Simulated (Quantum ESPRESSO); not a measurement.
# GaP (F-43m): converging a phonon run, part 4 of 4

Which settings are enough for the phonons of GaP (F-43m)?

Quantum ESPRESSO 7.5; DFT LDA, scalar-relativistic, plane waves, PseudoDojo norm-conserving pseudopotentials.

So far. Step 18 (Linear response at Γ, k mesh 14×14×14): The highest optical mode without the LO-TO term lies at 365.2 cm⁻¹, -0.0 from the run before. The relaxed cell has a = 5.387 Å (conventional setting).

## Step 20: Linear response at Γ, k mesh 16×16×16

It starts from a fresh copy of the ground state of step 19.

Input file ph.in:

```
phonons
&INPUTPH
  prefix = 'x'
  outdir = './tmp'
  fildyn = 's.dyn'
  tr2_ph = 1.0d-18
  epsil  = .true.
/
0.000000000000 0.000000000000 0.000000000000
```

Launch:

```bash
$ OMP_NUM_THREADS=1 mpirun -n 4 ph.x -nk 4 -in ph.in > ph.out
```

Log:

```text
[banners, grids, parts of the stress and lines that vanish by symmetry left out]
[banner, memory and clock lines left out]
Program PHONON v.7.5

[...]
Exchange-correlation= PW
                           (   1   4   0   0   0   0   0)
[...]
kinetic-energy cut-off    =      88.0000  Ry
     charge density cut-off    =     352.0000  Ry
     convergence threshold     =      1.0E-18
[...]
Exchange-correlation= PW
                           (   1   4   0   0   0   0   0)
[...]
q = (   0.0000000   0.0000000   0.0000000 )
     25 Sym.Ops. (with q -> -q+G )
     G cutoff =  924.1157  (  29603 G-vectors)     FFT grid: ( 45, 45, 45)
     number of k points=   145
[...]
Mode symmetry, T_d (-43m)  point group:
[...]
Dielectric constant
[...]
End of electric fields calculation
          Dielectric constant in cartesian axis
          (      10.690926108       0.000000000       0.000000000 )
[...]
Ey  (       -0.00000        2.04607       -0.00000 )
      Ez  (        0.00000       -0.00000        2.04607 )
           atom    2  P     Mean Z*:       -2.04710
      Ex  (       -2.04710       -0.00000        0.00000 )
      Ey  (       -0.00000       -2.04710        0.00000 )
      Ez  (       -0.00000        0.00000       -2.04710 )
          Effective charges Sum: Mean:       -0.00103
[...]
Effective charges (d Force / dE) in cartesian axis with asr applied:
           atom    1  Ga    Mean Z*:        2.04658
[...]
atom    2  P     Mean Z*:       -2.04658
[...]
q = (    0.000000000   0.000000000   0.000000000 )
[...]
freq (    1) =       0.080631 [THz] =       2.689553 [cm-1]
     freq (    2) =       0.080631 [THz] =       2.689553 [cm-1]
     freq (    3) =       0.080631 [THz] =       2.689553 [cm-1]
     freq (    4) =      10.947176 [THz] =     365.158490 [cm-1]
     freq (    5) =      10.947176 [THz] =     365.158490 [cm-1]
     freq (    6) =      10.947176 [THz] =     365.158490 [cm-1]
[...]
Mode symmetry, T_d (-43m)  point group:
     freq (   1-   3) =          2.7  [cm-1]   --> T_2  G_15 P_4   I+R
     freq (   4-   6) =        365.2  [cm-1]   --> T_2  G_15 P_4   I+R
```

Wall time 17 min (4 MPI ranks of Arm Neoverse V1, shared host).

The highest optical mode without the LO-TO term lies at 365.2 cm⁻¹, +0.0 from the run before.

## Step 21: The series together: k divisions

No sum rule. Series, by row:

```csv
k divisions (longest),mode 1 (cm⁻¹),mode 2 (cm⁻¹),mode 3 (cm⁻¹),mode 4 (cm⁻¹),mode 5 (cm⁻¹),mode 6 (cm⁻¹),mean ε∞,pressure (GPa),CPU time (s)
4,2.67,2.67,2.67,367.8,367.8,367.8,20.27,0.46,243
6,1.86,1.86,1.86,365.6,365.6,365.6,13.44,0.03,463.8
8,3.14,3.14,3.14,365.3,365.3,365.3,11.59,0,905
10,2.85,2.85,2.85,365.2,365.2,365.2,10.99,0,1373
12,2.65,2.65,2.65,365.2,365.2,365.2,10.79,0.01,2063
14,2.61,2.61,2.61,365.2,365.2,365.2,10.72,0.01,3000
16,2.69,2.69,2.69,365.2,365.2,365.2,10.69,0.01,4275
```

Shifts of the modes along the series. Frequency less that of the tightest run, optical mode 1 against k divisions:

```csv
k divisions,"frequency less that of the tightest run, optical mode 1 (cm⁻¹)"
4.00,2.68
6.00,0.48
8.00,0.12
10.00,0.03
12.00,0.01
14.00,0
16.00,0
```

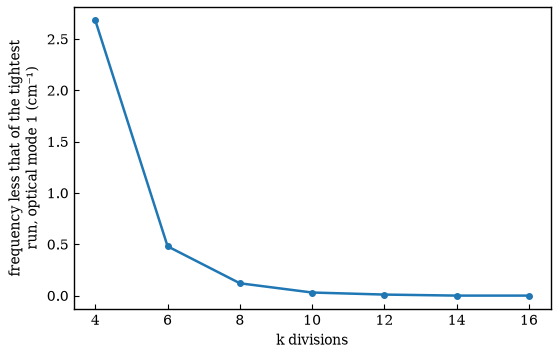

Frequency less that of the tightest run, optical mode 1, plotted against k divisions.

The optical modes lie up to 2.7 cm⁻¹ from the reference run of the series, and 0.00 cm⁻¹ in the run next to it. These are the frequencies of ph.x before the sum rule.

## Step 22: What came out

| Property | Result |
| --- | --- |
| space group after relaxation | F-43m |
| volume per atom | 19.5 Å³ |
| gap on the k-mesh | 1.44 eV |
| highest optical zone-centre mode (no LO-TO term) | 365.3 cm⁻¹ |
| highest mode moved by the LO-TO term (probably not converged in the k mesh) | 394.7 cm⁻¹ |
| mean high-frequency dielectric constant (probably not converged in the k mesh) | 11.6 |
| largest Born charge in size (third of the trace) (probably not converged in the k mesh) | 2.16 e |
| mean static dielectric constant (probably not converged in the k mesh) | 13.5 |
| imaginary optical modes at the zone centre (no q mesh in this session) | none |
| shift between the two tightest values of k divisions | 0 cm⁻¹ |

The step to the tightest k divisions moves no mode (acoustic ones at Γ apart) by more than 0.05 cm⁻¹, and from k divisions 6 on these modes hold within 1 cm⁻¹ of the tightest run. Over the series in k divisions the highest listed mode runs from 365.2 to 367.8 cm⁻¹ and the CPU time spans a factor of 18. At the LDA level the optical modes of GaP (F-43m) at the zone centre (no LO-TO term) lie at 365 cm⁻¹. Along the directions run, the highest mode that the macroscopic field moves lies at 395 cm⁻¹. Lattice motion raises the mean dielectric constant from 11.59 to 13.53. The Born charges miss their sum rule by 0.12 e, a sign that the k mesh or the cutoff is short for the field response. ε∞, the Born charges and what follows from them are probably not converged in the k mesh. The Lyddane-Sachs-Teller relation holds: (ωLO/ωTO)² is 1.17 and ε₀/ε∞ is 1.17. These are harmonic frequencies at zero temperature: anharmonic shifts and linewidths and thermal expansion are left out.

Computed beside measured:

```
                         quantity  measured  LDA PseudoDojo norm-conserving, Quantum ESPRESSO
   Raman mode, TO at Gamma (cm⁻¹)     367.3                                      365 (-0.5 %)
infrared mode, TO at Gamma (cm⁻¹)     366.3                                      365 (-0.3 %)
```

Measured values from arxiv:2105.06662 (2021).

**Verdict.** The Raman mode is off by -0.5 %: good agreement. The infrared mode is off by -0.3 %: good agreement. The grades are ours: good and fair within 3 and 7 % for the Raman mode and 3 and 7 % for the infrared mode. Zero-point motion and thermal expansion (measured at up to 300 K) are not in the computed Raman mode and infrared mode. Limits of convergence are named above.

[Host names and launcher messages were left out of these logs when they were recorded.]

[Logs are printed without paths, hosts, clocks, repeated set-up lines and the standing remarks that a program may print on its own settings, such as how far it seeks lower states.]

[Hosts, paths, dates, database ids (printed as entryN), source tags and the programs' standing remarks are cut or masked in the printed files.]
